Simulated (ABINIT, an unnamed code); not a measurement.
Two runs on ScHO2 (R-3m).

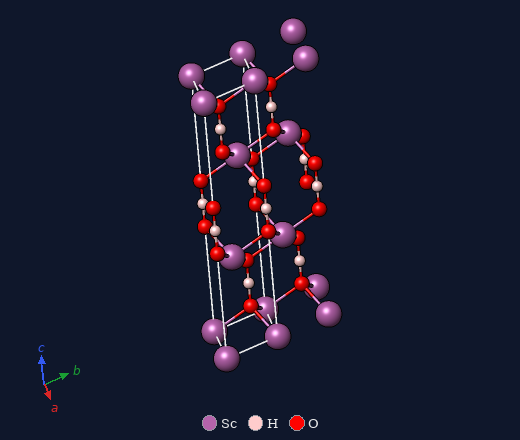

The structure (scandium purple, hydrogen pink, oxygen red). Bonds to atoms that aren't drawn are left out. 1×2×1 conventional cells are drawn. Some periodic images of atoms are drawn too.

Symmetry: R-3m, No. 166, trigonal system. Conventional cell: a = 3.233 Å, b = 3.233 Å, c = 13.593 Å, α = 90.00°, β = 90.00°, γ = 120.00°. Sc has 6 O at 2.14 Å nearest. Nearest to H lie 2 O at 1.22 Å. Nearest to O lie 1 H at 1.22 Å and 3 Sc at 2.14 Å. Farther neighbours and most contacts between anions are not listed.

```xyz
4
Lattice="1.6166 0.9333 4.5309 -1.6166 0.9333 4.5309 0.0000 -1.8667 4.5309" Properties=species:S:1:pos:R:3 pbc="T T T"
Sc    0.0000    0.0000    0.0000
H     0.0000    0.0000    6.7964
O     0.0000    0.0000    8.0157
O     0.0000    0.0000    5.5771
```

The cell and positions are those that the Materials Project relaxed with its own functionals (PBE, PBE+U or r2SCAN), kept fixed.

The first (ABINIT, G0W0 on PBEsol, norm-conserving files, 4×4×4 mesh, 61 bands, screening to 141.5 eV, Godby-Needs plasmon pole) moved the gap on the mesh from 4.08 eV to 6.63 eV.

What gap does the second give (ABINIT, G0W0 on PBEsol, norm-conserving files, 4×4×4 mesh, 61 bands, screening to 141.5 eV, Engel-Farid plasmon pole)?

6.71 eV, that is +0.08 eV from the first. These two treatments agree here; that need not hold for other pole counts or grids.

A denser mesh or path gives a starting gap of 3.96 eV: the GW mesh misses a band edge, so its gaps are not the fundamental one.

Measured cost of this study's runs, whether or not they are used above (ABINIT, PBEsol, ScHO2, 4 atoms, cutoff 36 Ha), all on 4 MPI ranks of Arm Neoverse N1, shared host:

| run | k-mesh | bands | screening cutoff | frequencies | runs | wall time |
| --- | --- | --- | --- | --- | --- | --- |
| SCF | 8×8×8 | – | – | – | 1 | 97 s |
| states at fixed density | 4×4×4 | 142 | – | – | 1 | 2.2 min |
| screening | 4×4×4 | 61 | 5.2 Ha | plasmon pole | 1 | 1.7 min |
| G0W0 self-energy | 4×4×4 | 61 | 5.2 Ha | plasmon pole | 2 | 18 to 27 s each |

Each time is that of one step. Some steps read the files of earlier runs, which need not all be listed here.

[Paths, hosts, dates, memory and timing lines, banners, echoed tables and standing remarks are left out of the program output.]

[Logs are printed without paths, hosts, clocks, repeated set-up lines and the standing remarks that a program may print on its own settings, such as how far it seeks lower states.]

[Runs of the session that timed out or met a known fault of the program may be left out.]

[Hosts, paths, dates, database ids (printed as entryN), source tags and the programs' standing remarks are cut or masked in the printed files.]

[G0W0 gaps are taken among the corrected bands and points alone; a level outside them can change the order at an edge.]

[Where the unnamed code stands beside ABINIT at settings called matched, ABINIT's density can come from a denser mesh and the files from another edition; pairs whose starting gaps differed by over 0.03 eV were left out, so agreement reads better than it is.]
